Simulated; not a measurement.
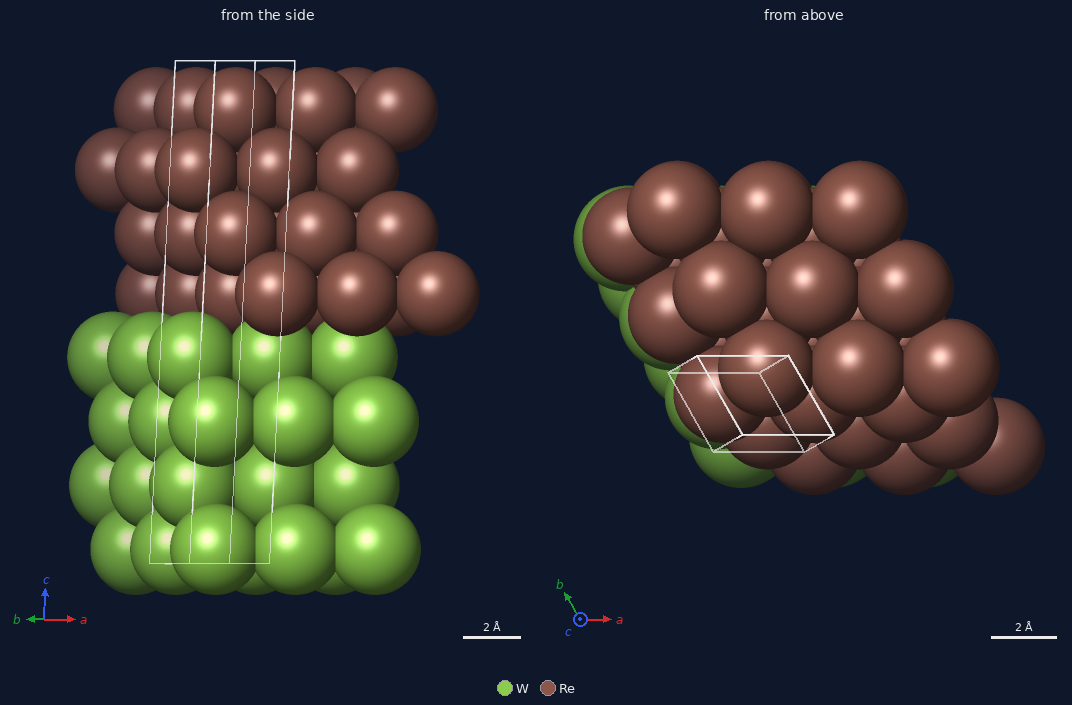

A space-filling picture of a periodic stack of two materials, seen from the side and from above; the box is the simulation cell in a reduced setting, and 3×3 cells are drawn in the plane (a layer on the cell's face shows at both ends).

### What is joined to what, and on which faces?

W (1 1 1) (Fm-3m, 4 atoms) and Re (1 1 1) (Fm-3m, 4 atoms).

### Give the in-plane cell and the period of the stack.

The in-plane vectors are 2.83 and 2.83 Å long, those of W, to which Re is strained; the stack repeats after 17.8 Å.

The atoms and the stacking vector were relaxed with the program, DFT PBEsol, scalar-relativistic, plane waves, PAW, the in-plane cell held. The two parents, named as they started, are listed structures, not always the stable forms, and thin layers can change their stacking on relaxation.

The PBEsol cell relaxation behind this (8 atoms in its input) took 17 min of wall time on one thread (processor not recorded). The program was a development build.
